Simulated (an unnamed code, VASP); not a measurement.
## PrBi: VASP beside the unnamed code

Wanted: the spread between two codes on one cell, functional and k mesh. The cell comes out of the VASP series on this material, whose earlier steps may have relaxed, scaled or displaced it; both programs get it as it stands.

Program: the unnamed code. Level of theory: plane waves, with VASP 6.6.1 beside it; relaxation of cell and atoms at PBEsol with D3(BJ). Results are calculated unless marked as measured.

In doubt: a part-filled 4f shell, where there is one, can sit in one of many states, so energies may not be the lowest and differences between runs may mislead; derivatives with an open 4f shell can jump between states, which bears on forces and vibrations.

## Step 1: The starting structure

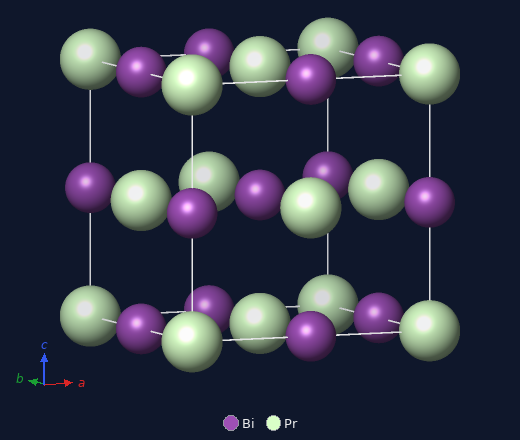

The starting structure, seen slightly off an axis (bismuth purple, praseodymium light green). This picture shows the conventional cell, with its axes. Some periodic images of atoms are drawn too.

## Step 2: unnamed code: relaxation of cell and atoms, PBEsol with D3(BJ)

The unnamed code runs on its default PAW (the set named soft_2) files.

The relaxed volume is the usual yardstick between codes: its relative difference is about their pressure difference at one cell divided by the bulk modulus.

input.yaml

```yaml
crystal:
  lattice:
    - [0.0, 3.1551138831, 3.1551138831]
    - [3.1551138831, 0.0, 3.1551138831]
    - [3.1551138831, 3.1551138831, 0.0]
  atoms:
    - { symbol: Bi, position: [0.5, 0.5, 0.5] }
    - { symbol: Pr, position: [0.0, 0.0, 0.0], spin: 2.0 }
hamiltonian:
  xc: pbesol
  pseudopotentials: { kind: paw }
  dispersion: d3bj
magnetization:
  spin_polarized: true
kpoints:
  mp_grid: { grid: [12, 12, 12] }
scf:
  occupations: { method: methfessel_paxton, width: 0.15 }
relax:
  f_tol: 0.01
  max_steps: 60
  cell: { stress_tol: 0.05 }
output:
  forces: true
  stress: true
```

Command:

```
dft run input.yaml --threads 4 --pin off --max-ram 9216MiB --backend cpu --events-out ev --progress --plain --runs-dir out
```

Numbers of over 12 decimals in the logs are rounded to 6 here.

Log:

```text
Warning: where an SCF of this run starts from atoms to list the orders of its open shells, Pr (site 1, from 0) starts with 2.02 μB on its 4f shell, in the place of the 2.00 μB that the deck gives it: an open f shell starts with all that it can hold by Hund's first rule. To start from spheres of the given moment, type scf.initial_density.shell_occupations: []
band count auto-derived: 23 (N_el = 28.0; filled up to band 14; 19 by the electrons, moments and atoms)
Engine: dft, aarch64-unknown-linux-gnu
Pseudopotentials: kind: paw
Pseudopotential: Bi, paw, valence charge 15, recommended cutoff 420 eV (normal), Bi.paw
Pseudopotential: Pr, paw, valence charge 13, recommended cutoff 420 eV (normal), Pr.paw
Functional definition: PBEsol
  exchange = pbesol_x
  correlation = pbesol_c
Crystal: 2 atoms, lattice volume = 62.817 Å³
Basis set: ecut = 420 eV, 1243 PW (Γ), exchange–correlation on 60×60×60 points (8 copies of the dense FFT grid, shifted against one another)
Bands: 23, of which v1, the nominal top of the filled ones, is band 14 counted from 1 (13 counted from 0)
Symmetry: 48 space group operations
Space group: Fm-3m (ITA 225), of the structure as read, at distance tolerance 4.0e-5 Å
Magnetic group: BNS 225.116 (UNI 1618), of the structure as read, at distance tolerance 4.0e-5 Å
k-points: 72 of 1728
Non-local potential: Bi, projectors of the file, l = 0: 2, l = 1: 2, l = 2: 2, l = 3: 2
Non-local potential: Pr, projectors of the file, l = 0: 3, l = 1: 2, l = 2: 2, l = 3: 3
PAW form: soft (Blöchl's): semilocal exchange-correlation on the pseudo side does not see the compensation charge
PAW frozen core: Bi, regenerated for the run's functional, and the local potential with it (the file was generated under x = pbe(κ = 0.804, μ = 0.219515), c = pbe(β = 0.066725))
PAW frozen core: Pr, regenerated for the run's functional, and the local potential with it (the file was generated under x = pbe(κ = 0.804, μ = 0.219515), c = pbe(β = 0.066725))
PAW one-centre angular grid: Bi, 590 points (default); XC on 64 Gauss nodes
PAW one-centre angular grid: Pr, 590 points (default); XC on 64 Gauss nodes
Initial density: superposition of atomic densities (chi_scale 0.1, normalization cell, long waves kept (reshape's long-wave potential 0.00 eV rms))
Starting moments: Σ|m| = 2 μB on 1 of 2 sites
Initial wavefunctions: pseudopotential atomic-orbital guess
Functional: x = pbesol(κ = 0.804, μ = 0.123457), c = pbesol(β = 0.046)
SCF iter   1: F=—  HF=-19086.292411 eV  |F-HF|=—  |Δ(HF+E_count)|=         —  Δρ=3.64e-2 (↑3.64e-2 ↓3.19e-2)  dr2=2.25e0  dr2_m=4.24e-1  M=2.052 μB ∫|m|=2.154 μB  β_m=0.30  ethr=3.10e-3  ⟨swp⟩=5.2  Hψ=13439  notcnv=0
Mixer restart at iter 1: flushing history
preconditioner: auto → Kerker (q_TF=auto, 2.385 Å⁻¹)  [metal: Δε(μ)=0.002 eV  Ē_g=14.809 eV  σ=0.150 eV  W_gap=0.01  n_scr=14 (ndim 8)  ℏωp=23.9 eV  f_vac=0.000  D(μ)=17.14/eV (n_scr^D=338)]
spin=Collinear: Kerker preconditioning applied to the charge; magnetization (m = ρ↑ − ρ↓) channel mixes plain (no charge-response kernel on spin).
SCF iter   2: F=—  HF=-19086.193924 eV  |F-HF|=—  |Δ(HF+E_count)|=   9.85e-2  Δρ=2.47e-2 (↑2.47e-2 ↓2.19e-2)  dr2=1.06e0  dr2_m=1.96e-1  M=2.028 μB ∫|m|=2.148 μB  β_m=0.59  ethr=3.10e-3  ⟨swp⟩=2.5  Hψ=6319  notcnv=0  defer=193
SCF iter   3: F=—  HF=-19086.148298 eV  |F-HF|=—  |Δ(HF+E_count)|=   4.56e-2  Δρ=7.04e-3 (↑7.04e-3 ↓3.20e-3)  dr2=4.90e-2  dr2_m=6.67e-3  M=2.008 μB ∫|m|=2.169 μB  β_m=0.79  ethr=3.10e-3  ⟨swp⟩=2.7  Hψ=6929  notcnv=0  defer=197
SCF iter   4: F=—  HF=-19086.176595 eV  |F-HF|=—  |Δ(HF+E_count)|=   2.83e-2  Δρ=4.12e-3 (↑4.12e-3 ↓1.13e-3)  dr2=4.87e-3  dr2_m=2.38e-3  M=2.004 μB ∫|m|=2.173 μB  β_m=0.90  ethr=1.75e-4  ⟨swp⟩=2.2  Hψ=6784  notcnv=0  defer=195
SCF iter   5: F=—  HF=-19086.184315 eV  |F-HF|=—  |Δ(HF+E_count)|=   7.72e-3  Δρ=1.27e-3 (↑1.27e-3 ↓4.85e-4)  dr2=9.34e-4  dr2_m=2.24e-4  M=2.007 μB ∫|m|=2.168 μB  β_m=0.80  ethr=1.74e-5  ⟨swp⟩=2.0  Hψ=6078  notcnv=0  defer=196
SCF iter   6: F=—  HF=-19087.001961 eV  |F-HF|=—  |Δ(HF+E_count)|=         —  Δρ=2.74e-2 (↑2.74e-2 ↓4.84e-4)  dr2=5.86e-2  dr2_m=1.09e-1  M=2.004 μB ∫|m|=2.159 μB  β_m=1.00  ethr=3.34e-6  ⟨swp⟩=2.1  Hψ=5173  notcnv=0  defer=196
Mixer restart at iter 6: flushing history
SCF iter   7: F=—  HF=-19086.174431 eV  |F-HF|=—  |Δ(HF+E_count)|=   8.28e-1  Δρ=2.20e-3 (↑2.20e-3 ↓6.49e-4)  dr2=1.74e-3  dr2_m=5.96e-4  M=2.007 μB ∫|m|=2.171 μB  β_m=0.80  ethr=1.79e-4  ⟨swp⟩=2.0  Hψ=6402  notcnv=0  defer=196
SCF iter   8: F=—  HF=-19086.174530 eV  |F-HF|=—  |Δ(HF+E_count)|=   9.89e-5  Δρ=6.36e-4 (↑6.36e-4 ↓2.51e-4)  dr2=2.35e-4  dr2_m=3.52e-5  M=2.004 μB ∫|m|=2.167 μB  β_m=0.74  ethr=6.21e-6  ⟨swp⟩=2.0  Hψ=6567  notcnv=0  defer=196
SCF iter   9: F=—  HF=-19086.174531 eV  |F-HF|=—  |Δ(HF+E_count)|=         —  Δρ=2.35e-4 (↑2.35e-4 ↓1.16e-4)  dr2=2.26e-5  dr2_m=3.69e-6  M=2.004 μB ∫|m|=2.168 μB  ethr=8.40e-7  ⟨swp⟩=2.0  Hψ=5850  notcnv=0  defer=195
Mixer restart at iter 9: flushing history
SCF iter  10: F=—  HF=-19086.187628 eV  |F-HF|=—  |Δ(HF+E_count)|=         —  Δρ=2.65e-4 (↑2.65e-4 ↓1.75e-4)  dr2=1.58e-4  dr2_m=4.20e-6  M=2.006 μB ∫|m|=2.167 μB  β_m=0.74  ethr=3.34e-6  ⟨swp⟩=5.1  Hψ=9837  notcnv=0  defer=160
SCF iter  11: F=—  HF=-19086.187674 eV  |F-HF|=—  |Δ(HF+E_count)|=   4.63e-5  Δρ=1.48e-4 (↑1.48e-4 ↓9.89e-5)  dr2=4.76e-5  dr2_m=1.22e-6  M=2.006 μB ∫|m|=2.166 μB  β_m=0.87  ethr=5.64e-7  ⟨swp⟩=1.6  Hψ=5368  notcnv=0  defer=159
SCF iter  12: F=—  HF=-19086.187701 eV  |F-HF|=—  |Δ(HF+E_count)|=   2.75e-5  Δρ=6.63e-5 (↑6.63e-5 ↓3.03e-5)  dr2=6.57e-6  dr2_m=3.64e-7  M=2.005 μB ∫|m|=2.165 μB  β_m=0.92  ethr=1.70e-7  ⟨swp⟩=2.0  Hψ=5380  notcnv=0  defer=159
SCF iter  13: F=—  HF=-19086.140158 eV  |F-HF|=—  |Δ(HF+E_count)|=         —  Δρ=6.74e-4 (↑6.74e-4 ↓1.84e-5)  dr2=7.39e-5  dr2_m=6.62e-5  M=2.004 μB ∫|m|=2.171 μB  β_m=0.92  ethr=2.35e-8  ⟨swp⟩=2.0  Hψ=5555  notcnv=0  defer=159
Mixer restart at iter 13: flushing history
iteration 13: the input's own smearing fills from here on; a Gaussian of 0.15 eV has filled iterations ahead of it
SCF iter  14: F=—  HF=-19086.140457 eV  |F-HF|=—  |Δ(HF+E_count)|=   2.99e-4  S|Δr|=    0.00e0  Δρ=4.94e-4 (↑4.94e-4 ↓6.67e-5)  dr2=2.05e-4  dr2_m=2.72e-5  M=2.006 μB ∫|m|=2.175 μB  β_m=0.93  ethr=2.35e-8  ⟨swp⟩=2.0  Hψ=5432  notcnv=0  defer=159
SCF iter  15: F=—  HF=-19086.140568 eV  |F-HF|=—  |Δ(HF+E_count)|=   1.10e-4  S|Δr|=    0.00e0  Δρ=1.06e-3 (↑1.06e-3 ↓1.05e-4)  dr2=9.16e-4  dr2_m=1.34e-4  M=2.003 μB ∫|m|=2.168 μB  β_m=0.61  ethr=2.35e-8  ⟨swp⟩=3.0  Hψ=6560  notcnv=0  defer=159  recentre
SCF iter  16: F=—  HF=-19086.140433 eV  |F-HF|=—  |Δ(HF+E_count)|=   1.35e-4  S|Δr|=    0.00e0  Δρ=2.53e-5 (↑2.53e-5 ↓1.13e-5)  dr2=5.33e-7  dr2_m=8.62e-8  M=2.005 μB ∫|m|=2.173 μB  β_m=0.80  ethr=2.35e-8  ⟨swp⟩=3.0  Hψ=6067  notcnv=0  defer=159
SCF iter  17: F=-19086.140434 eV  HF=-19086.140434 eV  |F-HF|=3.88e-8  |Δ(HF+E_count)|=   3.22e-7  S|Δr|=    0.00e0  Δρ=7.37e-6 (↑7.37e-6 ↓1.42e-6)  dr2=5.08e-8  dr2_m=6.48e-9  M=2.005 μB ∫|m|=2.174 μB  ethr=3.57e-10  ⟨swp⟩=3.0  Hψ=11969  notcnv=0
SCF 1 converged in 17 iterations: F = -19086.140434 eV  dr2 = 5.08e-8
  greatest PAW one-centre occupation: 0.987 electrons in one spin orbital (limit 2), on the Pr atom at site 1 (counted from 0), in its partial waves of l = 0
relax step   1: F+E_penalty+E_count = -19086.14043360 eV  Δ(F+E_penalty+E_count) = +0.000e0 eV  max|allowed force component| = 2.167e-28 eV/Å  Δτ_max = 0.0000 Å  P = +0.187 GPa  Ω = 62.817 Å³  (17 SCF iters, dr2 threshold 1.00e-7 eV, accepted)
[...]
relax step   2: F+E_penalty+E_count = -19086.14042161 eV  Δ(F+E_penalty+E_count) = +1.200e-5 eV  max|allowed force component| = 3.103e-29 eV/Å  Δτ_max = 0.0000 Å  P = -0.112 GPa  Ω = 63.160 Å³  energy of the carried Pulay correction = -9.165e-5 eV  (5 SCF iters, dr2 threshold 8.75e-8 eV, accepted)
[...]
relax step   3: F+E_penalty+E_count = -19086.14050147 eV  Δ(F+E_penalty+E_count) = -7.986e-5 eV  max|allowed force component| = 1.321e-29 eV/Å  Δτ_max = 0.0000 Å  P = -0.000 GPa  Ω = 63.031 Å³  energy of the carried Pulay correction = -5.721e-5 eV  (5 SCF iters, dr2 threshold 3.16e-8 eV, accepted)
[...]
relax step   4: F+E_penalty+E_count = -19086.14055909 eV  Δ(F+E_penalty+E_count) = -5.762e-5 eV  max|allowed force component| = 1.519e-29 eV/Å  Δτ_max = 0.0000 Å  P = +0.000 GPa  Ω = 63.031 Å³  stress off target by 4.03e-4 GPa  SCF on the basis re-selected at this cell (its energy is not comparable with the rows above)  (6 SCF iters)
basis re-selected at this cell: Δ(F+E_penalty+E_count) = -5.762e-5 eV, ΔP = +0.000 GPa vs the last step (what re-selecting the basis moved, of the pressure what is left beyond the Pulay correction that the steps carried, after the strain that the cell walked since its last selection, with what the two solves' SCF thresholds leave and, on support functions, any second-order correction that the steps lacked; it is no m [...]
SCF converged after 6 iterations
Stability not checked: this state was not tested for a lower state beside it, because cold or Methfessel-Paxton smearing, or corrected tetrahedra, fill the levels in a way that the test cannot read (fill_not_monotonic; see scf.lower_state_search)
Magnetization: 2.0059 μB (15.0030 up, 12.9970 down)
Absolute magnetization: 2.1762 μB (∫|ρ↑−ρ↓|, with the PAW one-centre terms)
Spin contamination: 0.0368 ħ² per cell (⟨S²⟩ above its minimum at these occupations)
Per-site moments (μB) at R_I (Å): [(-0.067939, 1.302963), (2.012779, 1.302963)]
Free energy (F): -19086.140559 eV
Harris-Foulkes:  -19086.140559 eV  (|F-HF|=3.64e-12)
Internal energy: -19086.126685 eV  (E = F + TS)
E sigma→0 (E₀):  -19086.137091 eV
Entropy (-TS):   -0.013874 eV (-6.937 meV/atom)
Fermi energy:    11.723803 eV
--- Per-component energies (eV) ---
  E_band       = -95.257757
  E_kinetic    = 649.655327
  E_local      = -2073.765469  (includes V_loc(G=0)·N_el)
  E_nonlocal   = 624.964588
  E_hartree    = 692.206297
  E_xc         = -372.506966
  E_vxc        = -389.474939  (∫ρ·V_xc dr)
  E_paw        = -16062.905419  (= ΣΔE_a)
  E_vpaw       = -291.049475  (= ΣTr[D̂ρ^β])
  E_aug_tail   = -0.000471  (compensation charges beyond the density's cutoff)
  E_ewald      = -2543.122308
  E_disp       = -1.037502  (pairwise vdW)
  E_core_change = 0.385238  (= ΣΔE_core)
  E_smearing   = -0.013874  (= −TS)
  E_closure    = 0.000000  (closes the sum)
  Σ components = -19086.140559   (vs F -19086.140559, Δ=0.00e0)
--- Forces (eV/Å), atoms counted from 1 ---
  atom   1  Bi     0.00000000    -0.00000000     0.00000000
  atom   2  Pr    -0.00000000     0.00000000    -0.00000000
  max |Σ_I F_I| component: 2.85e-29 eV/Å
--- Stress (GPa, compression-positive) ---
        0.000403      -0.000000      -0.000000
       -0.000000       0.000403      -0.000000
       -0.000000       0.000000       0.000403
  P = ⅓ Tr σ = 0.0004 GPa (0.004 kbar)
--- Relaxed structure (3 steps of the walk, 3 accepted, 1 SCFs on fresh bases) ---
  F+E_penalty+E_count = -19086.14055909 eV   max|allowed force component| = 1.519e-29 eV/Å   (the final SCF, on the basis selected at the relaxed cell)
  cell:  # Å, volume = 63.0310 Å³
    - [0, 3.158698, 3.158698]
    - [3.158698, 0, 3.158698]
    - [3.158698, 3.158698, 0]
  atoms:
    - { symbol: Bi, position: [0.5, 0.5, 0.5] }
    - { symbol: Pr, position: [0, 0, 0] }
```

Wall time 11 s (4 threads of Arm Neoverse V2, shared host); peak memory 0.52 GiB.

[end of part 1 of 2]

[Lines on the potential files, build, host, timing and source positions are cut from VASP's logs without a mark.]

[Logs are printed without paths, hosts, clocks, repeated set-up lines and the standing remarks that a program may print on its own settings, such as how far it seeks lower states.]

[Hosts, paths, dates, database ids (printed as entryN), source tags and the programs' standing remarks are cut or masked in the printed files.]
